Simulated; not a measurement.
**SiO$_{2}$: single-point calculation**

SiO$_{2}$ (9 atoms in the cell), computed with DFT PBE, scalar-relativistic, plane waves, PAW, PAW set soft_1, no spin polarisation.

The structure derives from an entry of the Crystallography Open Database. Figures and captions count atoms from 1; the log counts them from 0 in places.

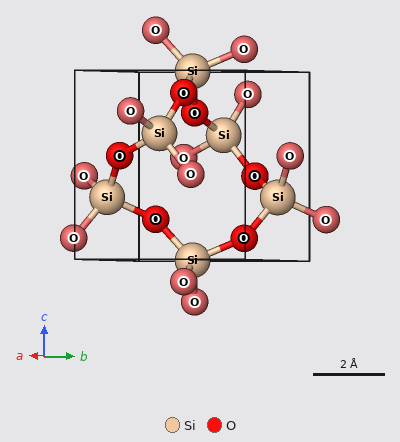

The structure as given in the input (ball-and-stick view of the cell of the calculation, seen at an oblique angle; neighbours outside the cell are drawn fainter). An atom can appear more than once, as a periodic image. Near neighbours in the periodic cell (some may lie outside the picture): Si has 4 O at 1.58 to 1.60 Å; O has 2 Si at 1.58 to 1.60 Å.

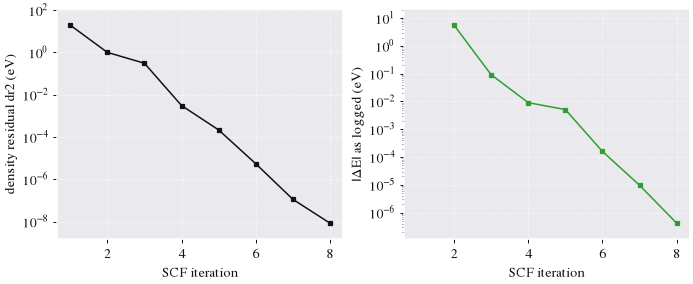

Convergence of the self-consistent field: density residual dr2 and size of the energy change against the SCF iteration. The residual falls at every step.

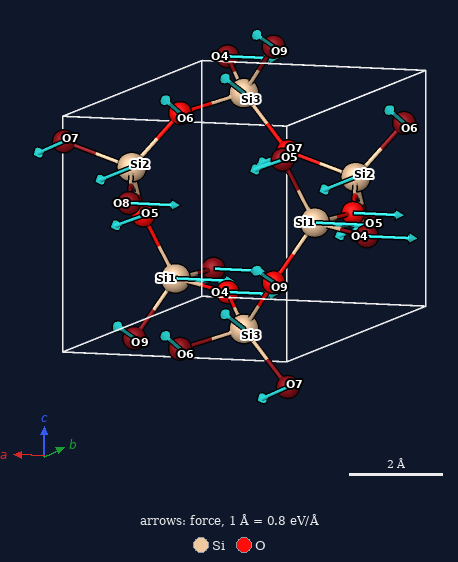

Forces on the atoms as teal arrows (ball-and-stick view of the cell of the calculation, seen at an oblique angle; neighbours outside the cell are drawn fainter; atoms are numbered from 1 in the order of the input). The largest act on all 3 Si atoms (1.07 eV/Å); all 6 O atoms (0.93 eV/Å). The geometry is not a stationary point of this energy.

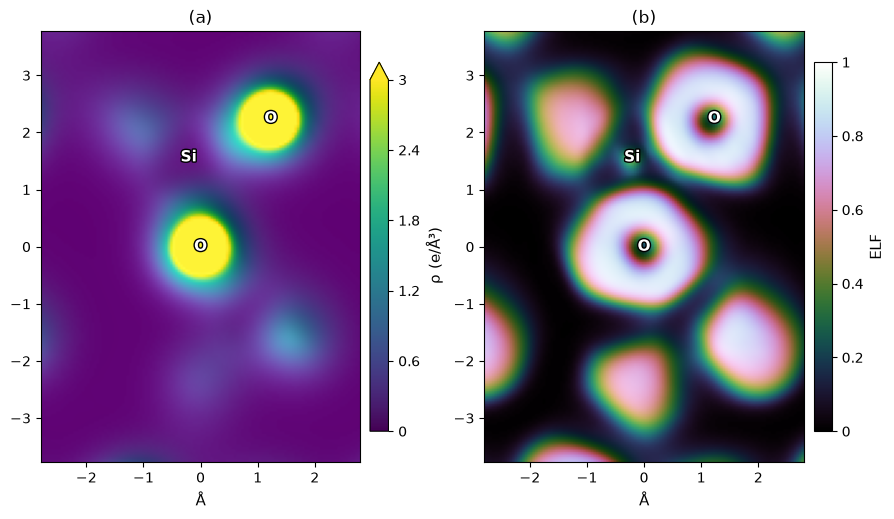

(a) valence electron density; (b) electron localisation function on the (011) plane of the conventional cell. Away from the nuclei the density in this plane falls to 0.008 e/Å³ at its lowest. In a PAW calculation such maps are meaningful between the atoms, not at the nuclei.

The input and output of the run follow.

### Input file
```yaml
crystal:
  lattice:
    - [4.8960631519, 0.0, 0.0]
    - [-2.4480315759, 4.2401150681, 0.0]
    - [0.0, 0.0, 5.3719616107]
  atoms:
    - { symbol: Si, position: [0.4963836865, 0.0, 0.3333333333] }
    - { symbol: Si, position: [0.0, 0.4963836865, 0.6666666667] }
    - { symbol: Si, position: [0.5036163135, 0.5036163135, 0.0] }
    - { symbol: O, position: [0.4233942025, 0.2575171748, 0.2174040478] }
    - { symbol: O, position: [0.7424828252, 0.1658770277, 0.5507373812] }
    - { symbol: O, position: [0.8341229723, 0.5766057975, 0.8840707145] }
    - { symbol: O, position: [0.2575171748, 0.4233942025, 0.7825959522] }
    - { symbol: O, position: [0.1658770277, 0.7424828252, 0.4492626188] }
    - { symbol: O, position: [0.5766057975, 0.8341229723, 0.1159292855] }
basis:
  ecutwfc: 520.0
kpoints:
  mp_grid: { grid: [6, 6, 4] }
hamiltonian:
  xc: pbe
  pseudopotentials: { kind: paw, paw: { folder: soft_1 } }
scf:
  occupations: { method: gaussian, width: 0.05 }
output:
  forces: true
  stress: true
  eigenvalues: true
  write_density: true
  write_potential: true
  elf: true
  volumetric_format: npy
```

Command:
```bash
dft run input.yaml --threads 2 --pin off --max-ram 4096MiB --backend cpu --events-out ev --progress --plain --runs-dir out
```

### The program's output
```
Engine: dft, aarch64-unknown-linux-gnu
Pseudopotentials: kind: paw
Pseudopotential: Si, paw, valence charge 4, recommended cutoff 420 eV (normal), [file]
Pseudopotential: O, paw, valence charge 6, recommended cutoff 420 eV (normal), [file]
Functional definition: PBE
  parameter kappa = 0.804
  parameter beta = 0.06672455060314922
  exchange = pbe_x(kappa = kappa, mu = beta*pi^2/3)
  correlation = pbe_c(beta = beta)
Crystal: 9 atoms, lattice volume = 111.521 Å³
Basis set: ecut = 520 eV, 3001 PW (Γ), exchange–correlation on 80×80×80 points (8 copies of the dense FFT grid, shifted against one another)
Bands: 33, of which v1, the nominal top of the filled ones, is band 24 counted from 1 (23 counted from 0)
Symmetry: 6 space group operations
Space group: P3121 (ITA 152), of the structure as read, at distance tolerance 4.8e-5 Å
k-points: 24 of 144 (time reversal used)
Non-local potential: Si, projectors of the file, l = 0: 2, l = 1: 2, l = 2: 1
Non-local potential: O, projectors of the file, l = 0: 2, l = 1: 2, l = 2: 1
PAW form: soft (Blöchl's): semilocal exchange-correlation on the pseudo side does not see the compensation charge
PAW one-centre angular grid: Si, 110 points (default); XC on 64 Gauss nodes
PAW one-centre angular grid: O, 110 points (default); XC on 64 Gauss nodes
Initial density: superposition of atomic densities (chi_scale 0.1, normalization cell, long waves kept (reshape's long-wave potential 0.01 eV rms))
Initial wavefunctions: pseudopotential atomic-orbital guess
Functional: x = pbe(κ = 0.804, μ = 0.2195149727645171), c = pbe(β = 0.06672455060314922)
SCF iter   1: F=—  HF=-5327.261644 eV  |F-HF|=—  |Δ(HF+E_count)|=         —  Δρ=1.42e-1  dr2=1.96e1  ethr=3.10e-3  ⟨swp⟩=6.9  Hψ=4221  notcnv=0  defer=13
preconditioner: auto → Resta (q_TF=auto, 2.371 Å⁻¹)  ε∞=2.7  [insulator: Δε(μ)=7.543 eV  Ē_g=18.612 eV  σ=0.050 eV  W_gap=1.00  n_scr=22 (ndim 8)  ℏωp=24.4 eV  f_vac=0.000  D(μ)=0.00/eV (n_scr^D=0)  ε∞_Penn≈2.7]
SCF iter   2: F=—  HF=-5321.667902 eV  |F-HF|=—  |Δ(HF+E_count)|=    5.59e0  Δρ=4.45e-2  dr2=1.01e0  ethr=3.10e-3  ⟨swp⟩=4.2  Hψ=2176  notcnv=0  defer=66
SCF iter   3: F=—  HF=-5321.576106 eV  |F-HF|=—  |Δ(HF+E_count)|=   9.18e-2  Δρ=2.19e-2  dr2=3.08e-1  ethr=2.11e-3  ⟨swp⟩=2.0  Hψ=876  notcnv=0  defer=66
SCF iter   4: F=—  HF=-5321.585169 eV  |F-HF|=—  |Δ(HF+E_count)|=   9.06e-3  Δρ=1.78e-3  dr2=3.08e-3  ethr=6.42e-4  ⟨swp⟩=3.1  Hψ=1454  notcnv=0  defer=66
SCF iter   5: F=—  HF=-5321.590280 eV  |F-HF|=—  |Δ(HF+E_count)|=   5.11e-3  Δρ=4.74e-4  dr2=2.16e-4  ethr=6.43e-6  ⟨swp⟩=2.0  Hψ=1547  notcnv=0  defer=66
SCF iter   6: F=—  HF=-5321.590439 eV  |F-HF|=—  |Δ(HF+E_count)|=   1.59e-4  Δρ=6.38e-5  dr2=5.45e-6  ethr=4.51e-7  ⟨swp⟩=2.1  Hψ=1171  notcnv=0  defer=66
SCF iter   7: F=—  HF=-5321.590448 eV  |F-HF|=—  |Δ(HF+E_count)|=   9.65e-6  Δρ=1.17e-5  dr2=1.13e-7  ethr=1.14e-8  ⟨swp⟩=2.0  Hψ=1305  notcnv=0  defer=66
SCF iter   8: F=-5321.590449 eV  HF=-5321.590449 eV  |F-HF|=5.11e-9  |Δ(HF+E_count)|=   4.16e-7  Δρ=2.93e-6  dr2=8.41e-9  ethr=2.08e-10  ⟨swp⟩=20.8  Hψ=7404  notcnv=0
SCF 1 converged in 8 iterations: F = -5321.590449 eV  dr2 = 8.41e-9
  greatest PAW one-centre occupation: 0.864 electrons in one spin orbital (limit 2), on the O atom at site 8 (counted from 0), in its partial waves of l = 0
SCF converged after 8 iterations
Free energy (F): -5321.590449 eV
Harris-Foulkes:  -5321.590449 eV  (|F-HF|=5.11e-9)
Internal energy: -5321.590449 eV  (E = F + TS)
E sigma→0 (E₀):  -5321.590449 eV
Fermi energy:    5.683490 eV
--- Per-component energies (eV) ---
  E_band       = -204.253214
  E_kinetic    = 1177.166727
  E_local      = -2986.416605  (includes V_loc(G=0)·N_el)
  E_nonlocal   = 384.575935
  E_hartree    = 1098.963616
  E_xc         = -605.866920
  E_vxc        = -700.511201  (∫ρ·V_xc dr)
  E_paw        = -2520.869904  (= ΣΔE_a)
  E_vpaw       = -276.994849  (= ΣTr[D̂ρ^β])
  E_aug_tail   = 0.001337  (compensation charges beyond the density's cutoff)
  E_ewald      = -1869.144635
  E_smearing   = -0.000000  (= −TS)
  E_closure    = -0.000000  (closes the sum)
  Σ components = -5321.590449   (vs F -5321.590449, Δ=0.00e0)
--- Forces (eV/Å), atoms counted from 1 ---
  atom   1  Si    -1.06801487     0.00000000    -0.00000000
  atom   2  Si     0.53400744    -0.92492801     0.00000000
  atom   3  Si     0.53400744     0.92492801    -0.00000000
  atom   4  O     -0.93056579    -0.02714619     0.01103749
  atom   5  O      0.48879219    -0.79232052     0.01103749
  atom   6  O      0.44177360     0.81946671     0.01103749
  atom   7  O      0.44177360    -0.81946671    -0.01103749
  atom   8  O     -0.93056579     0.02714619    -0.01103749
  atom   9  O      0.48879219     0.79232052    -0.01103749
  max |Σ_I F_I| component: 2.78e-16 eV/Å
--- Stress (GPa, compression-positive) ---
       15.746418      -0.000000       0.000000
       -0.000000      15.746418      -0.000000
        0.000000      -0.000000      15.678449
  P = ⅓ Tr σ = 15.7238 GPa (157.238 kbar)
--- Band table (eV; the first three rows and the last of 24) ---
  k-point 0: bands = ["-16.9837", "-15.3705", "-15.3705", "-14.7946", "-14.6221", "-14.6221", "-5.7060", "-5.7060", "-2.8673", "-2.7623", "-2.7623", "-2.6629", "-0.4830", "-0.4830", "-0.1584", "0.2706", "1.0454", "1.1134", "1.1134", "1.7506", "1.7506", "1.9670", "2.2785", "2.2785", "8.6458", "11.4333", "11.4333", "13.0853", "13.0853", "14.3023", "14.6618", "14.9324", "15.4141"]
  k-point 1: bands = ["-16.8571", "-15.9656", "-14.8744", "-14.7779", "-14.6770", "-14.5836", "-6.5410", "-4.6416", "-3.0777", "-3.0127", "-2.8020", "-2.3944", "-0.5359", "-0.2160", "-0.0662", "0.4743", "0.7425", "1.0014", "1.0280", "1.2493", "1.5844", "2.1277", "2.4724", "2.5396", "9.2230", "11.2672", "11.3265", "12.6816", "13.4995", "13.7871", "14.5511", "14.8080", "15.3463"]
  k-point 2: bands = ["-16.4973", "-16.4973", "-14.7339", "-14.7339", "-14.6697", "-14.5749", "-6.8614", "-3.6793", "-3.6793", "-3.0195", "-3.0195", "-2.1944", "-0.2078", "-0.2078", "-0.0942", "0.6236", "0.6236", "0.8464", "0.8464", "0.9419", "1.4330", "2.4531", "2.4531", "2.6337", "10.4797", "10.4797", "11.1581", "12.7715", "12.7715", "14.0434", "14.2332", "15.1518", "15.1518"]
  k-point 23: bands = ["-16.3761", "-15.7303", "-15.7303", "-14.8414", "-14.6596", "-14.6596", "-5.1707", "-5.1707", "-3.9001", "-2.5839", "-2.5839", "-2.4141", "-0.7566", "-0.2624", "-0.2624", "0.5718", "0.6284", "0.6284", "1.6800", "1.6884", "1.6884", "1.9480", "2.0100", "2.0100", "11.9959", "12.1562", "12.1562", "12.7812", "12.8656", "12.8656", "14.0098", "14.0098", "14.7259"]
```

### Results in brief

```json
{"quantity": "outcome", "value": "converged"}
{"quantity": "space group (tolerance 0.01 Å)", "value": "P3₁21 (152)"}
{"quantity": "electrons treated", "value": "48"}
{"quantity": "free energy", "value": "−5321.5904 eV"}
{"quantity": "Fermi energy", "value": "5.683 eV"}
{"quantity": "gap on the k-point mesh", "value": "5.92 eV"}
{"quantity": "pressure", "value": "15.72 GPa"}
{"quantity": "largest force (length of the vector)", "value": "1.068 eV/Å"}
{"quantity": "hardware", "value": "2 threads of Arm Neoverse N1, 98 GiB of memory available, shared host"}
{"quantity": "wall time", "value": "15 s (CPU time 29 s)"}
{"quantity": "peak memory", "value": "0.39 GiB"}
```

### Notes

The cell is under a pressure of 15.7 GPa at this level, so it is not at its equilibrium volume.
